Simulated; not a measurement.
# Second-order quadrupolar lines: ¹⁷O in BaSO₄

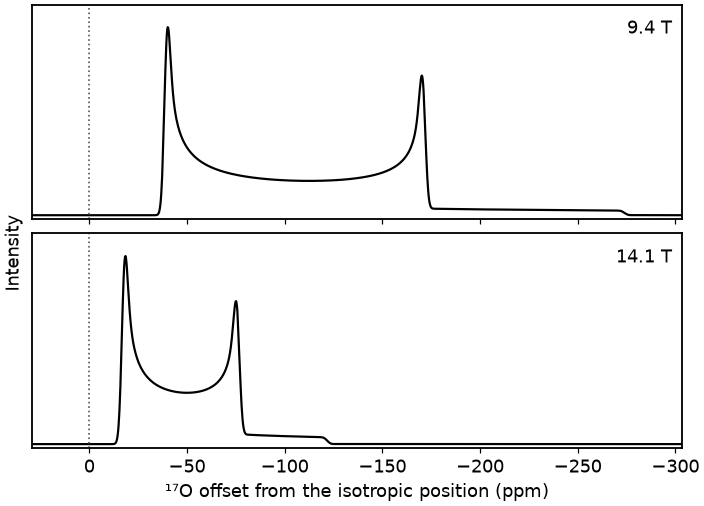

BaSO₄, cubic, space group F4̄3m (No. 216). The field gradients at the nuclei come from a PBE calculation by the program. ¹⁷O has spin 5/2. Drawn is its central transition under fast spinning, to second order in the quadrupolar coupling, with 3.2 ppm of broadening; dotted lines mark the isotropic shift.

```
site                            neighbours  atoms in the computed cell  C_Q (MHz)     η
   O  one S and three Ba at 1.49 to 3.08 Å                           4       7.34  0.00
```

The steps and horns of the line aren't separate sites; they belong to crystallites turned differently against the field. The second-order effect pulls the line to the right of its isotropic position, the centre of gravity of O by 109.6 ppm at 9.4 T and by 48.7 ppm at 14.1 T. In ppm it falls with the square of the field, so the line also narrows by the same factor, 2.2. The structure is taken as given: this run doesn't tell whether it is the form that the compound takes at room conditions.

The run (SCF and fields at the nuclei, PBE, BaSO4, 6 atoms, k-mesh 4×4×4, cutoff 420 eV) took 2.5 s on 2 threads of Intel Xeon Platinum 8488C (Sapphire Rapids), shared host.
